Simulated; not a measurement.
## Single-point calculation of Fe$_{3}$Co

- system: Fe$_{3}$Co (Pm, 4 atoms in the cell)
- method: DFT PBEsol, scalar-relativistic, plane waves, PAW, PAW set soft_1, spin-polarised

The structure derives from a Materials Project entry. Figures and captions count atoms from 1; the log counts them from 0 in places.

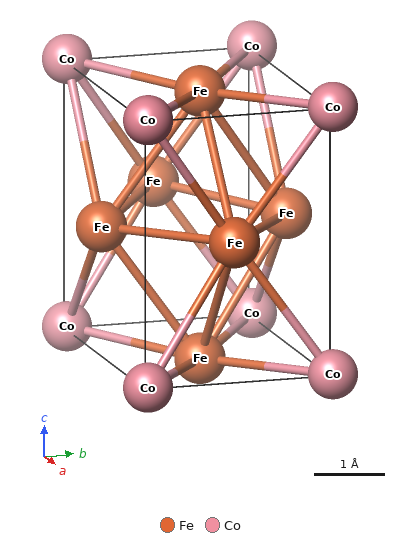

Fig. 1: The input geometry (ball-and-stick view of the cell of the calculation, set on other vectors, seen slightly off an axis).

Input file:
```yaml
crystal:
  lattice:
    - [3.9667863457, 0.0, 0.0]
    - [0.0, 3.9667863457, 0.0]
    - [0.0, 0.0, 2.7907050863]
  atoms:
    - { symbol: Fe, position: [0.4619339216, 0.4847735686, 0.0], spin: 2.48 }
    - { symbol: Fe, position: [0.5370058784, -0.0151820721, 0.5], spin: 2.8 }
    - { symbol: Fe, position: [-0.0379551802, 0.5148023513, 0.5], spin: 2.8 }
    - { symbol: Co, position: [0.0369709116, 0.0147883646, 0.0], spin: 1.97 }
basis:
  ecutwfc: 520.0
kpoints:
  mp_grid: { grid: [10, 10, 14] }
hamiltonian:
  xc: pbesol
  pseudopotentials: { kind: paw, paw: { folder: soft_1 } }
scf:
  occupations: { method: gaussian, width: 0.15 }
output:
  forces: true
  stress: true
  eigenvalues: true
  populations: true
magnetization:
  spin_polarized: true
```

Machine: 4 threads of Intel Xeon (Sapphire Rapids), 32 GiB of memory available, shared host.

Command:
```bash
dft run input.yaml --threads 4 --pin off --max-ram 8192MiB --backend cpu --events-out ev --progress --plain --runs-dir out
```

Log:
```
Warning: [file] the record states the generating functional pbe (its physics header spells it `PBE`), which answers neither for hamiltonian.xc's functional nor for the pbesol family's — results may be inconsistent (PPs are generated against a specific XC)
Warning: [file] the record states the generating functional pbe (its physics header spells it `PBE`), which answers neither for hamiltonian.xc's functional nor for the pbesol family's — results may be inconsistent (PPs are generated against a specific XC)
Engine: dft, x86_64-unknown-linux-gnu
Pseudopotentials: kind: paw
Pseudopotential: Fe, paw, valence charge 16, recommended cutoff 420 eV (normal), [file]
Pseudopotential: Co, paw, valence charge 17, recommended cutoff 420 eV (normal), [file]
Functional definition: PBEsol
  exchange = pbesol_x
  correlation = pbesol_c
Crystal: 4 atoms, lattice volume = 43.913 Å³
Basis set: ecut = 520 eV, 1187 PW (Γ), exchange–correlation on 60×60×48 points (8 copies of the dense FFT grid, shifted against one another)
Bands: 46, of which v1, the nominal top of the filled ones, is band 33 counted from 1 (32 counted from 0)
Symmetry: 2 space group operations
Space group: Pm (ITA 6), of the structure as read, at distance tolerance 3.5e-5 Å
Magnetic group: BNS 6.18 (UNI 25), of the structure as read, at distance tolerance 3.5e-5 Å
k-points: 416 of 1400 (time reversal used)
Non-local potential: Fe, projectors of the file, l = 0: 3, l = 1: 2, l = 2: 3, l = 3: 1
Non-local potential: Co, projectors of the file, l = 0: 3, l = 1: 2, l = 2: 3, l = 3: 1
PAW form: soft (Blöchl's): semilocal exchange-correlation on the pseudo side does not see the compensation charge
PAW frozen core: Fe, regenerated for the run's functional, and the local potential with it (the file was generated under x = pbe(κ = 0.804, μ = 0.2195149727645171), c = pbe(β = 0.06672455060314922))
PAW frozen core: Co, regenerated for the run's functional, and the local potential with it (the file was generated under x = pbe(κ = 0.804, μ = 0.2195149727645171), c = pbe(β = 0.06672455060314922))
PAW one-centre angular grid: Fe, 590 points (default); XC on 64 Gauss nodes
PAW one-centre angular grid: Co, 590 points (default); XC on 64 Gauss nodes
Initial density: superposition of atomic densities (chi_scale 0.1, normalization cell)
Starting moments: Σ|m| = 10.05 μB on 4 of 4 sites
Initial wavefunctions: pseudopotential atomic-orbital guess
Functional: x = pbesol(κ = 0.804, μ = 0.12345679012345678), c = pbesol(β = 0.046)
SCF iter   1: F=—  HF=-18439.376249 eV  |F-HF|=—  |Δ(HF+E_count)|=         —  Δρ=9.51e-2 (↑9.51e-2 ↓6.27e-2)  dr2=6.08e0  dr2_m=5.99e-1  M=8.090 μB ∫|m|=8.196 μB  β_m=0.30  ethr=3.10e-3  ⟨swp⟩=5.1  Hψ=120919  notcnv=0  defer=694
Mixer restart at iter 1: flushing history
preconditioner: auto → Kerker (q_TF=auto, 2.913 Å⁻¹)  [metal: Δε(μ)=0.001 eV  Ē_g=8.753 eV  σ=0.150 eV  W_gap=0.01  n_scr=18 (ndim 8)  ℏωp=32.2 eV  f_vac=0.000  D(μ)=5.33/eV (n_scr^D=68)]
spin=Collinear: Kerker preconditioning applied to the charge; magnetization (m = ρ↑ − ρ↓) channel mixes plain (no charge-response kernel on spin).
SCF iter   2: F=—  HF=-18436.915093 eV  |F-HF|=—  |Δ(HF+E_count)|=    2.46e0  Δρ=4.09e-2 (↑1.67e-2 ↓4.09e-2)  dr2=5.42e-1  dr2_m=2.27e-1  M=9.018 μB ∫|m|=9.188 μB  β_m=0.33  ethr=3.10e-3  ⟨swp⟩=3.1  Hψ=71027  notcnv=0  defer=3765
SCF iter   3: F=—  HF=-18437.736305 eV  |F-HF|=—  |Δ(HF+E_count)|=   8.21e-1  Δρ=2.42e-2 (↑2.28e-2 ↓2.42e-2)  dr2=7.34e-2  dr2_m=1.81e-1  M=9.144 μB ∫|m|=9.377 μB  β_m=0.66  ethr=8.33e-4  ⟨swp⟩=2.0  Hψ=45832  notcnv=0  defer=3766
SCF iter   4: F=—  HF=-18438.972574 eV  |F-HF|=—  |Δ(HF+E_count)|=    1.24e0  Δρ=2.66e-2 (↑2.66e-2 ↓1.42e-2)  dr2=2.26e-1  dr2_m=8.71e-2  M=9.120 μB ∫|m|=9.436 μB  β_m=0.83  ethr=1.13e-4  ⟨swp⟩=2.5  Hψ=63997  notcnv=0  defer=3768
SCF iter   5: F=—  HF=-18439.334604 eV  |F-HF|=—  |Δ(HF+E_count)|=   3.62e-1  Δρ=2.23e-2 (↑2.23e-2 ↓9.18e-3)  dr2=1.87e-1  dr2_m=5.61e-2  M=9.110 μB ∫|m|=9.473 μB  β_m=0.61  ethr=1.13e-4  ⟨swp⟩=2.7  Hψ=76953  notcnv=0  defer=3781
SCF iter   6: F=—  HF=-18439.326461 eV  |F-HF|=—  |Δ(HF+E_count)|=   8.14e-3  Δρ=7.70e-3 (↑7.70e-3 ↓4.36e-3)  dr2=9.44e-3  dr2_m=1.31e-2  M=9.022 μB ∫|m|=9.392 μB  β_m=0.81  ethr=1.13e-4  ⟨swp⟩=2.5  Hψ=71160  notcnv=0  defer=3792
SCF iter   7: F=—  HF=-18439.330178 eV  |F-HF|=—  |Δ(HF+E_count)|=   3.72e-3  Δρ=3.25e-3 (↑3.25e-3 ↓1.46e-3)  dr2=6.73e-3  dr2_m=5.68e-4  M=9.029 μB ∫|m|=9.412 μB  β_m=0.72  ethr=1.45e-5  ⟨swp⟩=2.3  Hψ=54880  notcnv=0  defer=3790
SCF iter   8: F=—  HF=-18439.328176 eV  |F-HF|=—  |Δ(HF+E_count)|=   2.00e-3  Δρ=6.06e-4 (↑4.83e-4 ↓6.06e-4)  dr2=3.83e-4  dr2_m=2.07e-5  M=9.008 μB ∫|m|=9.389 μB  β_m=0.62  ethr=1.04e-5  ⟨swp⟩=2.0  Hψ=56008  notcnv=0  defer=3790
SCF iter   9: F=—  HF=-18439.328078 eV  |F-HF|=—  |Δ(HF+E_count)|=   9.84e-5  Δρ=2.91e-4 (↑2.91e-4 ↓1.91e-4)  dr2=6.93e-5  dr2_m=8.44e-6  M=9.007 μB ∫|m|=9.388 μB  β_m=0.66  ethr=5.89e-7  ⟨swp⟩=2.2  Hψ=57761  notcnv=0  defer=3790
SCF iter  10: F=—  HF=-18439.328098 eV  |F-HF|=—  |Δ(HF+E_count)|=   2.01e-5  Δρ=1.88e-4 (↑1.88e-4 ↓1.84e-4)  dr2=3.73e-5  dr2_m=2.24e-6  M=9.006 μB ∫|m|=9.387 μB  β_m=0.78  ethr=1.07e-7  ⟨swp⟩=2.5  Hψ=54186  notcnv=0  defer=3790
SCF iter  11: F=—  HF=-18439.328108 eV  |F-HF|=—  |Δ(HF+E_count)|=   9.61e-6  Δρ=1.09e-4 (↑8.65e-5 ↓1.09e-4)  dr2=1.02e-5  dr2_m=8.81e-7  M=9.004 μB ∫|m|=9.385 μB  β_m=0.89  ethr=5.74e-8  ⟨swp⟩=2.0  Hψ=51469  notcnv=0  defer=3790
SCF iter  12: F=—  HF=-18439.328109 eV  |F-HF|=—  |Δ(HF+E_count)|=   9.12e-7  Δρ=5.53e-5 (↑4.46e-5 ↓5.53e-5)  dr2=3.21e-6  dr2_m=1.15e-7  M=9.004 μB ∫|m|=9.386 μB  β_m=0.78  ethr=1.57e-8  ⟨swp⟩=2.2  Hψ=48428  notcnv=0  defer=3790
SCF iter  13: F=—  HF=-18439.328108 eV  |F-HF|=—  |Δ(HF+E_count)|=   3.08e-7  Δρ=2.68e-5 (↑2.68e-5 ↓1.81e-5)  dr2=6.92e-7  dr2_m=1.40e-8  M=9.004 μB ∫|m|=9.386 μB  β_m=0.64  ethr=4.94e-9  ⟨swp⟩=2.1  Hψ=58552  notcnv=0  defer=3790
SCF iter  14: F=—  HF=-18439.328108 eV  |F-HF|=—  |Δ(HF+E_count)|=   1.14e-7  Δρ=2.02e-5 (↑1.03e-5 ↓2.02e-5)  dr2=2.51e-7  dr2_m=2.14e-8  M=9.004 μB ∫|m|=9.386 μB  β_m=0.68  ethr=1.07e-9  ⟨swp⟩=2.1  Hψ=51216  notcnv=0  defer=3790
SCF iter  15: F=—  HF=-18439.328108 eV  |F-HF|=—  |Δ(HF+E_count)|=   1.76e-8  Δρ=5.68e-6 (↑5.68e-6 ↓3.19e-6)  dr2=1.89e-8  dr2_m=3.62e-9  M=9.004 μB ∫|m|=9.386 μB  β_m=0.84  ethr=3.87e-10  ⟨swp⟩=2.1  Hψ=48358  notcnv=0  defer=3790
SCF iter  16: F=-18439.328108 eV  HF=-18439.328108 eV  |F-HF|=1.51e-8  |Δ(HF+E_count)|=   1.08e-9  Δρ=3.97e-6 (↑3.97e-6 ↓3.19e-6)  dr2=1.56e-8  dr2_m=3.61e-10  M=9.004 μB ∫|m|=9.386 μB  ethr=2.90e-11  ⟨swp⟩=7.6  Hψ=172068  notcnv=0
SCF 1 converged in 16 iterations: F = -18439.328108 eV  dr2 = 1.56e-8
  greatest PAW one-centre occupation: 1.001 electrons in one spin orbital (limit 2), on the Co atom at site 3 (counted from 0), in its partial waves of l = 1
```

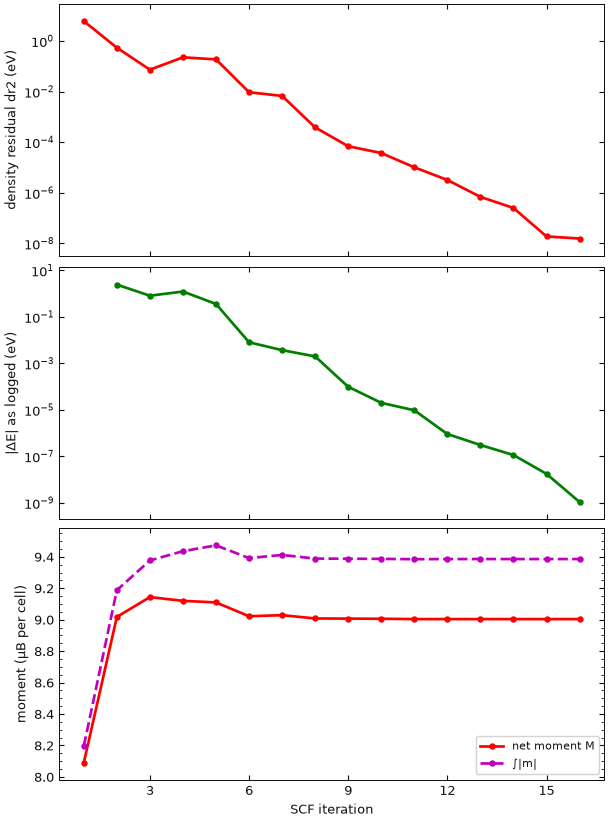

Fig. 2: Convergence of the self-consistent field: density residual dr2, size of the energy change and magnetic moment against the SCF iteration. The residual comes down, with one marked jump up, by a factor of about 3, at step 4. The net moment goes from 8.1 to 9.0 μB per cell.

```
SCF converged after 16 iterations
Magnetization: 9.0043 μB (37.0022 up, 27.9978 down)
Absolute magnetization: 9.3884 μB (∫|ρ↑−ρ↓|, with the PAW one-centre terms)
Spin contamination: 0.1315 ħ² per cell (⟨S²⟩ above its minimum at these occupations)
Per-site moments (μB) at R_I (Å): [(2.306895779855757, 1.001390067574719), (2.541685983672578, 1.0014868791836515), (2.5057076723132745, 1.001390067574719), (1.7626615264683667, 1.0014868791836515)]
Free energy (F): -18439.328108 eV
Harris-Foulkes:  -18439.328108 eV  (|F-HF|=1.51e-8)
Internal energy: -18439.292108 eV  (E = F + TS)
E sigma→0 (E₀):  -18439.310108 eV
Entropy (-TS):   -0.036000 eV (-9.000 meV/atom)
Fermi energy:    19.029383 eV
--- Per-component energies (eV) ---
  E_band       = -855.572300
  E_kinetic    = 1285.904819
  E_local      = -8901.753864  (includes V_loc(G=0)·N_el)
  E_nonlocal   = 1311.811264
  E_hartree    = 3760.509675
  E_xc         = -422.700096
  E_vxc        = -545.437831  (∫ρ·V_xc dr)
  E_paw        = -5591.851509  (= ΣΔE_a)
  E_vpaw       = -1527.125636  (= ΣTr[D̂ρ^β])
  E_aug_tail   = -0.002792  (compensation charges beyond the density's cutoff)
  E_ewald      = -9881.935629
  E_core_change = 0.726026  (= ΣΔE_core)
  E_smearing   = -0.036000  (= −TS)
  E_closure    = -0.000000  (closes the sum)
  Σ components = -18439.328108   (vs F -18439.328108, Δ=0.00e0)
--- Forces (eV/Å), atoms counted from 1 ---
  atom   1  Fe     0.87522309     0.46243650     0.00000000
  atom   2  Fe    -0.86539904     0.45094024     0.00000000
  atom   3  Fe     0.86135455    -0.44772473     0.00000000
  atom   4  Co    -0.87117849    -0.46565211     0.00000000
  max |Σ_I F_I| component: 1.14e-7 eV/Å
--- Stress (GPa, compression-positive) ---
        0.673198       0.131904       0.000000
        0.131904       6.028361       0.000000
        0.000000       0.000000      -0.669687
  P = ⅓ Tr σ = 2.0106 GPa (20.106 kbar)
--- Band table (eV; the first three rows and the last of 832) ---
  k-point 0 ↑: bands = ["-76.8888", "-69.0701", "-69.0210", "-68.7027", "-40.2933", "-40.2919", "-40.2668", "-35.3573", "-35.2997", "-35.2337", "-35.2305", "-35.2002", "-35.1726", "-34.8205", "-34.8044", "-34.7922", "9.9597", "13.6282", "13.7391", "13.7886", "13.8762", "15.2281", "15.3537", "16.3052", "16.4755", "16.4826", "17.3172", "17.3243", "17.6205", "17.6842", "17.7840", "17.9186", "18.0307", "18.6201", "18.7130", "19.0709", "19.1074", "19.2290", "20.1309", "25.4703", "26.0205", "28.8163", "29.2019", "29.4642", "34.2606", "34.5380"]
  k-point 1 ↑: bands = ["-76.8887", "-69.0695", "-69.0206", "-68.7027", "-40.2956", "-40.2915", "-40.2663", "-35.3555", "-35.2976", "-35.2337", "-35.2301", "-35.1987", "-35.1761", "-34.8243", "-34.8097", "-34.7960", "10.0689", "13.6951", "13.8058", "13.8441", "13.9128", "15.2203", "15.3364", "16.3026", "16.4716", "16.5114", "17.2778", "17.3390", "17.6040", "17.6549", "17.7028", "17.8026", "18.0262", "18.1104", "18.6939", "18.7741", "19.0891", "19.9732", "20.5239", "25.5262", "26.0429", "28.0552", "29.3801", "29.6189", "34.2947", "35.0349"]
  k-point 2 ↑: bands = ["-76.8881", "-69.0678", "-69.0193", "-68.7030", "-40.3022", "-40.2902", "-40.2652", "-35.3506", "-35.2920", "-35.2409", "-35.2205", "-35.1940", "-35.1858", "-34.8353", "-34.8246", "-34.8070", "10.3912", "13.8780", "13.9746", "14.0192", "14.0268", "15.2017", "15.2941", "16.3011", "16.4446", "16.6118", "17.0951", "17.1597", "17.3808", "17.4716", "17.5811", "17.6729", "17.8506", "18.0173", "18.5923", "18.6145", "18.8826", "21.0062", "21.3519", "25.6764", "26.1105", "26.4196", "29.8981", "30.0751", "34.3978", "35.2452"]
  k-point 415 ↓: bands = ["-74.7254", "-66.0902", "-66.0826", "-66.0068", "-38.2290", "-38.1941", "-38.1748", "-32.6103", "-32.5239", "-32.4976", "-32.3964", "-32.2830", "-32.2809", "-32.1494", "-32.1359", "-32.0989", "14.9121", "14.9639", "15.0457", "15.0676", "16.8635", "16.9924", "17.1372", "17.2689", "19.1686", "19.1898", "19.3000", "19.4795", "19.6068", "19.8396", "20.0382", "20.2273", "20.5237", "20.9033", "20.9418", "20.9538", "21.2567", "21.4873", "21.5386", "21.8089", "27.2924", "27.6009", "27.6177", "27.8111", "37.5781", "37.5853"]
--- Löwdin populations: 4 sites ---
  site symbol       q [e]    m [muB]
     0     Fe     15.8204     2.3661
     1     Fe     15.7642     2.5964
     2     Fe     15.7708     2.5617
     3     Co     16.7342     1.7367
  spilling = 0.014007 (of n_electrons = 65.000000)
```

File populations.tsv:
```
# site	symbol	l	j	q_up	q_dn
# orbitals = lowdin
# n_electrons = 65.000000
# spilling = 0.014007
0	Fe	0_3S	-	0.991709	0.992008
0	Fe	0_4S	-	0.458270	0.489659
0	Fe	1_3P	-	2.997903	2.997131
0	Fe	2_3D	-	4.645381	2.248376
1	Fe	0_3S	-	0.991883	0.992367
1	Fe	0_4S	-	0.457488	0.494393
1	Fe	1_3P	-	2.998051	2.997584
1	Fe	2_3D	-	4.732889	2.099544
2	Fe	0_3S	-	0.991869	0.992333
2	Fe	0_4S	-	0.458083	0.493638
2	Fe	1_3P	-	2.998031	2.997544
2	Fe	2_3D	-	4.718261	2.121005
3	Co	0_3S	-	0.998767	0.998851
3	Co	0_4S	-	0.445371	0.492651
3	Co	1_3P	-	2.998350	2.997735
3	Co	2_3D	-	4.792958	3.009467
```

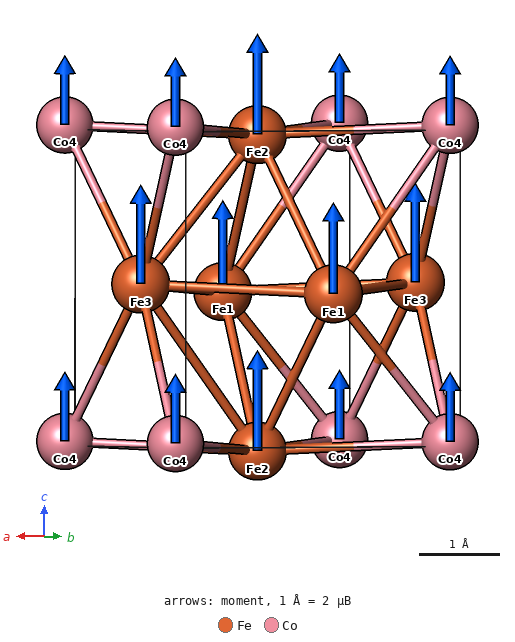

Fig. 3: Magnetic moments of the sites as blue arrows (ball-and-stick view of the cell of the calculation, set on other vectors, seen at an oblique angle; atoms are numbered from 1 in the order of the input); small moments hardly show. The run is collinear, so the axis drawn is arbitrary. Site moments: Fe2 (2.54 μB); Fe3 (2.51 μB); Fe1 (2.31 μB); Co4 (1.76 μB). They are counted near the atoms and needn't add up to the moment of the cell.

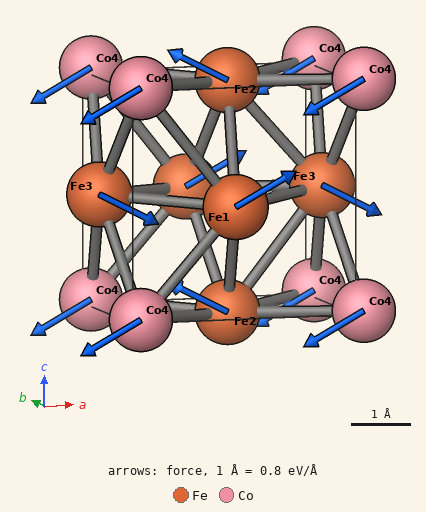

Fig. 4: Forces on the atoms as blue arrows (ball-and-stick view of the cell of the calculation, set on other vectors, seen slightly off an axis; atoms are numbered from 1 in the order of the input). The largest act on Fe1 (0.99 eV/Å); Co4 (0.99 eV/Å); Fe2 (0.98 eV/Å); Fe3 (0.97 eV/Å). The geometry is not a stationary point of this energy.

Results in brief:

- outcome: converged
- space group (tolerance 0.01 Å): Pm (6)
- electrons treated: 65
- free energy: −18439.3281 eV
- Fermi energy: 19.029 eV
- gap on the k-point mesh: none (metallic)
- net moment of the cell: 9.00 μB
- integrated absolute moment: 9.39 μB
- pressure: 2.01 GPa
- largest force (length of the vector): 0.990 eV/Å
- wall time: 79 s (CPU time 4.9 min)
- peak memory: 1.7 GiB

Notes:

The electronic state found may not be the lowest one. Warnings of the run: the PAW datasets were made with another functional.
